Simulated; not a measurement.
**Field-gradient calculation of MgS**

MgS (I4/mmm, 2 atoms in the cell), computed with DFT, PBEsol, PAW with the program's default frozen-core files, scalar-relativistic, no spin polarisation.

The structure derives from an entry of the Crystallography Open Database. It belongs to a series of runs on one base structure; here: zz strain of +2 %, PAW files.

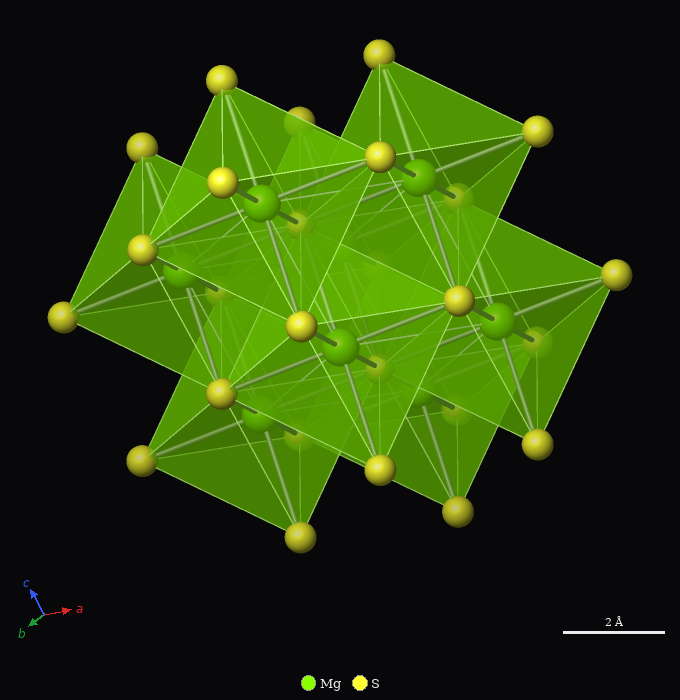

The input geometry (polyhedral view of the reduced cell, seen at an oblique angle; polyhedra are completed across the faces of the cell).

Input
```yaml
crystal:
  lattice:
    - [0.0, 2.60165, 2.653683]
    - [2.60165, 0.0, 2.653683]
    - [2.60165, 2.60165, 0.0]
  atoms:
    - { symbol: Mg, position: [0.0, 0.0, 0.0] }
    - { symbol: S, position: [0.5, 0.5, 0.5] }
kpoints:
  mp_grid: { grid: [10, 10, 10] }
scf:
  occupations: { method: fermi_dirac, width: 0.03 }
hamiltonian:
  xc: pbesol
  pseudopotentials: { kind: paw }
output:
  forces: true
  stress: true
  eigenvalues: true
  efg: { contact_densities: true }
  write_density: true
  write_potential: true
  elf: true
  volumetric_format: npy
```

Machine: 1 thread of Intel Xeon (Granite Rapids), 192 GiB of memory available, shared host.

Launched with:
```bash
dft run input.yaml --threads 1 --pin off --max-ram 3072MiB --backend cpu --events-out ev --progress --plain --runs-dir out
```

Output
```
Engine: dft, x86_64-unknown-linux-gnu
Pseudopotentials: kind: paw
Pseudopotential: Mg, paw, valence charge 10, recommended cutoff 420 eV (normal), Mg.paw
Pseudopotential: S, paw, valence charge 6, recommended cutoff 420 eV (normal), S.paw
Functional definition: PBEsol
  exchange = pbesol_x
  correlation = pbesol_c
Crystal: 2 atoms, lattice volume = 35.923 Å³
Basis set: ecut = 420 eV, 717 PW (Γ), exchange–correlation on 50×50×50 points (8 copies of the dense FFT grid, shifted against one another)
Bands: 12, of which v1, the nominal top of the filled ones, is band 8 counted from 1 (7 counted from 0)
Symmetry: 16 space group operations
Space group: I4/mmm (ITA 139), of the structure as read, at distance tolerance 3.3e-5 Å
k-points: 102 of 1000
Non-local potential: Mg, projectors of the file, l = 0: 3, l = 1: 2, l = 2: 1
Non-local potential: S, projectors of the file, l = 0: 2, l = 1: 2, l = 2: 2
PAW form: soft (Blöchl's): semilocal exchange-correlation on the pseudo side does not see the compensation charge
PAW frozen core: Mg, regenerated for the run's functional, and the local potential with it (the file was generated under x = pbe(κ = 0.804, μ = 0.2195149727645171), c = pbe(β = 0.06672455060314922))
PAW frozen core: S, regenerated for the run's functional, and the local potential with it (the file was generated under x = pbe(κ = 0.804, μ = 0.2195149727645171), c = pbe(β = 0.06672455060314922))
PAW one-centre angular grid: Mg, 110 points (default); XC on 64 Gauss nodes
PAW one-centre angular grid: S, 110 points (default); XC on 64 Gauss nodes
Initial density: superposition of atomic densities (neutral atoms: chi_scale 0, normalization atom), corrected by the library's trained network
Initial wavefunctions: pseudopotential atomic-orbital guess
Functional: x = pbesol(κ = 0.804, μ = 0.12345679012345678), c = pbesol(β = 0.046)
SCF iter   1: F=—  HF=-2799.909548 eV  |F-HF|=—  |Δ(HF+E_count)|=         —  Δρ=3.80e-3  dr2=7.43e-3  ethr=1.77e-3  ⟨swp⟩=6.6  Hψ=7345  notcnv=0
preconditioner: auto → none  [insulator: Δε(μ)=2.512 eV  Ē_g=11.528 eV  σ=0.030 eV  W_gap=1.00  n_scr=10 (ndim 8)  ℏωp=17.5 eV  f_vac=0.000  D(μ)=0.00/eV (n_scr^D=0)  ε∞_Penn≈3.3]
SCF iter   2: F=—  HF=-2799.906635 eV  |F-HF|=—  |Δ(HF+E_count)|=   2.91e-3  Δρ=1.11e-3  dr2=2.89e-4  ethr=4.65e-5  ⟨swp⟩=2.1  Hψ=2812  notcnv=0
SCF iter   3: F=—  HF=-2799.906636 eV  |F-HF|=—  |Δ(HF+E_count)|=   4.29e-7  Δρ=3.82e-4  dr2=3.02e-5  ethr=1.81e-6  ⟨swp⟩=2.3  Hψ=1883  notcnv=0
SCF iter   4: F=—  HF=-2799.906657 eV  |F-HF|=—  |Δ(HF+E_count)|=   2.11e-5  Δρ=4.66e-5  dr2=4.67e-7  ethr=1.89e-7  ⟨swp⟩=1.0  Hψ=1226  notcnv=0
iter 5 did not close the SCF: its close was put off for the readings that it lacked (scf_convergence_deferred on its scf_iter line)
SCF iter   5: F=-2799.906657 eV  HF=-2799.906657 eV  |F-HF|=1.62e-9  |Δ(HF+E_count)|=   2.63e-7  Δρ=4.00e-6  dr2=1.73e-9  ethr=2.92e-9  ⟨swp⟩=2.1  Hψ=1799  notcnv=0
SCF iter   6: F=-2799.906657 eV  HF=-2799.906657 eV  |F-HF|=9.09e-12  |Δ(HF+E_count)|=   1.88e-9  Δρ=3.06e-7  dr2=2.46e-11  ethr=1.08e-11  ⟨swp⟩=4.7  Hψ=5844  notcnv=0
SCF 1 converged in 6 iterations: F = -2799.906657 eV  dr2 = 2.46e-11
  greatest PAW one-centre occupation: 1.000 electrons in one spin orbital (limit 2), on the Mg atom at site 0 (counted from 0), in its partial waves of l = 0
```

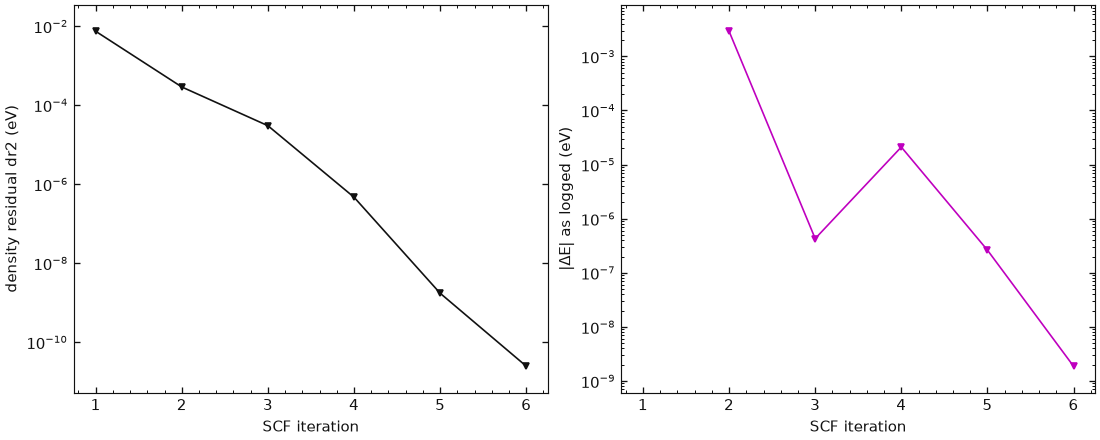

Convergence of the self-consistent field: density residual dr2 and size of the energy change against the SCF iteration. The residual falls at every step.

```
SCF converged after 6 iterations
Free energy (F): -2799.906657 eV
Harris-Foulkes:  -2799.906657 eV  (|F-HF|=9.09e-12)
Internal energy: -2799.906657 eV  (E = F + TS)
E sigma→0 (E₀):  -2799.906657 eV
Fermi energy:    7.448698 eV
--- Per-component energies (eV) ---
  E_band       = -334.361648
  E_kinetic    = 184.342530
  E_local      = -1675.811323  (includes V_loc(G=0)·N_el)
  E_nonlocal   = 124.229611
  E_hartree    = 595.783490
  E_xc         = -126.058898
  E_vxc        = -126.243083  (∫ρ·V_xc dr)
  E_paw        = -865.764854  (= ΣΔE_a)
  E_vpaw       = -32.446423  (= ΣTr[D̂ρ^β])
  E_aug_tail   = -0.000001  (compensation charges beyond the density's cutoff)
  E_ewald      = -1036.748024
  E_core_change = 0.120812  (= ΣΔE_core)
  E_smearing   = -0.000000  (= −TS)
  E_closure    = 0.000000  (closes the sum)
  Σ components = -2799.906657   (vs F -2799.906657, Δ=0.00e0)
--- Forces (eV/Å), atoms counted from 1 ---
  atom   1  Mg    -0.00000000     0.00000000    -0.00000000
  atom   2  S      0.00000000     0.00000000     0.00000000
  max |Σ_I F_I| component: 2.96e-30 eV/Å
--- Stress (GPa, compression-positive) ---
       -1.693679       0.000000       0.000000
        0.000000      -1.693679       0.000000
        0.000000       0.000000      -3.485319
  P = ⅓ Tr σ = -2.2909 GPa (-22.909 kbar)
--- PAW observables at the nuclei: V_zz in 10²¹ V/m², potentials from the cell's mean, atoms counted from 1 ---
  atom   1  Mg V_zz =    +0.298564   η = 0.0000   by run symmetry: allowed
            electrostatic potential = -1100.433367 V   contact ρ = 7762.074941 e/Å³
  atom   2  S  V_zz =    +0.108735   η = 0.0000   by run symmetry: allowed
            electrostatic potential = -1633.013095 V   contact ρ = 19697.211862 e/Å³
--- Band table (eV; the first three rows and the last of 102) ---
  k-point 0: bands = ["-68.2548", "-35.1982", "-35.1928", "-35.1928", "-6.4628", "6.0781", "6.0781", "6.1616", "9.5491", "13.8003", "14.0018", "14.0018"]
  k-point 1: bands = ["-68.2548", "-35.1985", "-35.1933", "-35.1929", "-6.3668", "5.3702", "6.0198", "6.0646", "10.1448", "13.6541", "14.0489", "14.1852"]
  k-point 2: bands = ["-68.2547", "-35.1992", "-35.1943", "-35.1931", "-6.0963", "4.0000", "5.8774", "5.8890", "10.8178", "13.7386", "13.9627", "14.1832"]
  k-point 101: bands = ["-68.2545", "-35.2036", "-35.1950", "-35.1950", "-4.8770", "1.9473", "4.5044", "4.5044", "8.8408", "10.4453", "17.6479", "18.6686"]
```

File rho_z.tsv
```
# z_ang	rho[e/angstrom^3]
# format = dft-planar-average/11
# lattice	0.000000000	2.601650000	2.653683000
# lattice	2.601650000	0.000000000	2.653683000
# lattice	2.601650000	2.601650000	0.000000000
# sites	2
# site	12	0.000000000	0.000000000	0.000000000
# site	16	2.601650000	2.601650000	2.653683000
0.000000	1.152286e0
0.147172	1.040496e0
0.294343	7.704243e-1
0.441515	4.848001e-1
0.588686	2.962018e-1
0.735858	2.260652e-1
0.883029	2.313284e-1
1.030201	2.647505e-1
1.177372	3.014111e-1
1.324544	3.301484e-1
1.471715	3.458563e-1
1.618887	3.502052e-1
1.766059	3.495801e-1
1.913230	3.495801e-1
2.060402	3.502052e-1
2.207573	3.458563e-1
2.354745	3.301484e-1
2.501916	3.014111e-1
2.649088	2.647505e-1
2.796259	2.313284e-1
2.943431	2.260652e-1
3.090603	2.962018e-1
3.237774	4.848001e-1
3.384946	7.704243e-1
3.532117	1.040496e0
```

File v_z.tsv
```
# z_ang	v_es[eV]	v_tot[eV]
# format = dft-planar-average/11
# xc	pbesol
# density_cutoff_ev	1680
# datasets	Mg=:simpson_from_first_knot:soft:shift=-930636	S=:simpson_from_first_knot:soft:shift=-322627
# lattice	0.000000000	2.601650000	2.653683000
# lattice	2.601650000	0.000000000	2.653683000
# lattice	2.601650000	2.601650000	0.000000000
# sites	2
# site	12	0.000000000	0.000000000	0.000000000
# site	16	2.601650000	2.601650000	2.653683000
0.000000	-5.068494e-1	-9.274032e0
0.147172	-1.333412e-1	-8.918189e0
0.294343	8.934714e-1	-7.938392e0
0.441515	2.307789e0	-6.597675e0
0.588686	3.726147e0	-5.273525e0
0.735858	4.748961e0	-4.376950e0
0.883029	5.048036e0	-4.274782e0
1.030201	4.600636e0	-5.005748e0
1.177372	3.754202e0	-6.208569e0
1.324544	2.948174e0	-7.396664e0
1.471715	2.412783e0	-8.293282e0
1.618887	2.141367e0	-8.864630e0
1.766059	2.037336e0	-9.139266e0
1.913230	2.037336e0	-9.139266e0
2.060402	2.141367e0	-8.864630e0
2.207573	2.412783e0	-8.293282e0
2.354745	2.948174e0	-7.396664e0
2.501916	3.754202e0	-6.208569e0
2.649088	4.600636e0	-5.005748e0
2.796259	5.048036e0	-4.274782e0
2.943431	4.748961e0	-4.376950e0
3.090603	3.726147e0	-5.273525e0
3.237774	2.307789e0	-6.597675e0
3.384946	8.934714e-1	-7.938392e0
3.532117	-1.333412e-1	-8.918189e0
```

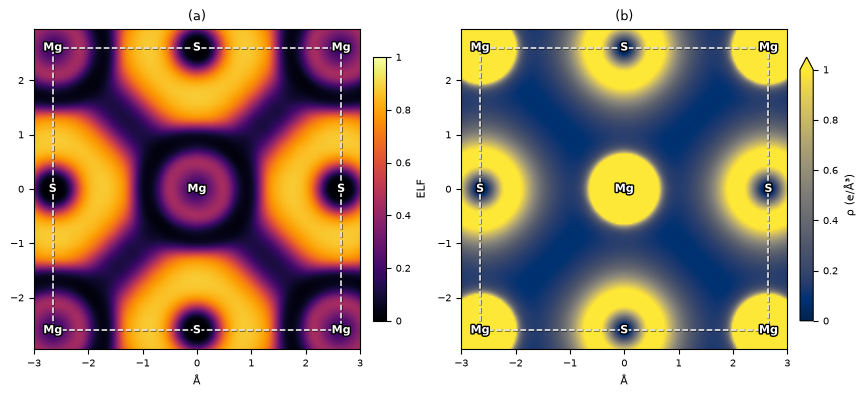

(a) ELF; (b) valence charge density (pseudo) on the (11̄0) plane of the conventional cell. The section cuts through Mg and S sites. Mg–S (2.60 Å): ρ at the midpoint is about 0.27 e/Å³; the ELF is about 0.75 at the midpoint, as expected for ionic bonding with no shared pair. Mg–S (2.65 Å): the density is about 0.25 e/Å³ at the midpoint; the ELF is about 0.75 at the midpoint, which marks a largely ionic contact. Away from the nuclei the density in this plane falls to 0.08 e/Å³ at its lowest. Core electrons are frozen (PAW), so the fields are smoothed inside the atomic spheres.

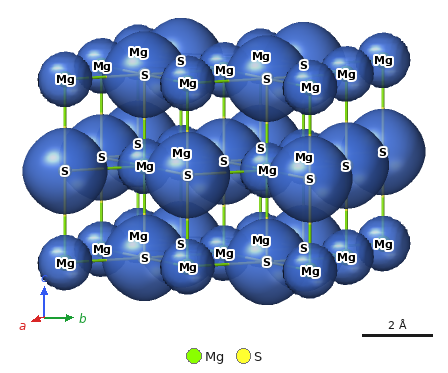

Isosurface of the valence charge density (pseudo) at 0.3 e/Å³ (blue), seen slightly off an axis. Sticks mark near contacts. The outline is the cell set on symmetry axes. At this value the density breaks into separate islands; it holds about 80 % of the electrons treated as valence (semicore included). It is pinched off along the Mg–S (2.60 Å) and Mg–S (2.65 Å) contacts. On the grid the lowest density along these lines, outside the cores, is 0.17 e/Å³ (Mg–S, 2.60 Å) and 0.15 e/Å³ (Mg–S, 2.65 Å).

Results in brief

| quantity | value |
| --- | --- |
| outcome | converged |
| space group (tolerance 0.01 Å) | I4/mmm (139) |
| electrons treated | 16 |
| free energy | −2799.9067 eV |
| Fermi energy | 7.449 eV |
| gap on the k-point mesh | 2.58 eV |
| pressure | −2.29 GPa |
| field gradient V_zz (10²¹ V/m²) | Mg 0.30, S 0.11 |
| largest force (length of the vector) | under 0.001 eV/Å |
| wall time | 2 s |
| peak memory | 0.41 GiB |
